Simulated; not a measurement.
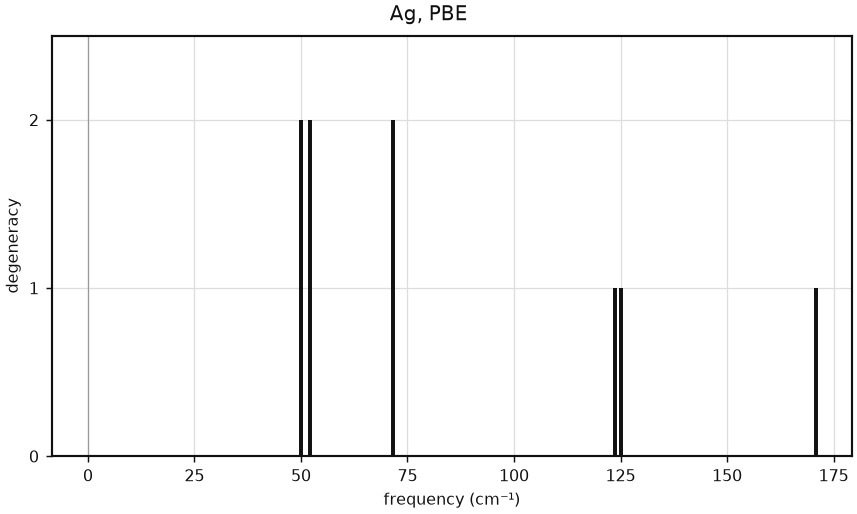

The picture above shows the zone-centre optical phonon frequencies (the three acoustic modes are left out) for Ag, space group P6_3/mmc (No. 194).

Structure:
```xyz
4
Lattice="2.9033 0.0000 0.0000 -1.4516 2.5143 0.0000 0.0000 0.0000 9.4995" Properties=species:S:1:pos:R:3 pbc="T T T"
Ag    0.0000    1.6762    2.3749
Ag    1.4516    0.8381    7.1246
Ag    0.0000    0.0000    0.0000
Ag    0.0000    0.0000    4.7498
```

Computed with an electronic-structure code: harmonic phonon frequencies at the zone centre with atoms at rest in the given cell, without the long-range term of polar modes, the three translations left out, imaginary frequencies are negative; plane waves with PAW datasets, Γ-centred k mesh. Level: PBE, no spin polarisation.

```tsv
setting	value
wave cutoff	420 eV
k mesh	18×18×6
occupations	Fermi–Dirac
smearing width	0.15 eV
pressure	3 GPa
phonon method	linear response
```

Q: Are there unstable modes?

A: No frequency is imaginary, so the structure is stable to these displacements (zone-boundary modes weren't tested here).

Q: What is the highest frequency?

A: The highest mode lies at 170.8 cm⁻¹.

Note: metal sensitive to the k mesh.

The computed values:

```
frequency (cm⁻¹)
            50.0
            50.0
            52.2
            52.2
            71.7
            71.7
           123.6
           125.2
           170.8
```

The PBE phonon run behind this took 13 min on one thread of Intel Xeon Platinum 8488C (Sapphire Rapids), with a peak memory of 1.9 GiB. Launch command: `dft run input.yaml --threads 1 --pin off --max-ram 3072MiB --backend cpu --events-out ev --progress --plain --runs-dir out`. The host was shared, so the time is rough. The program was a development build.
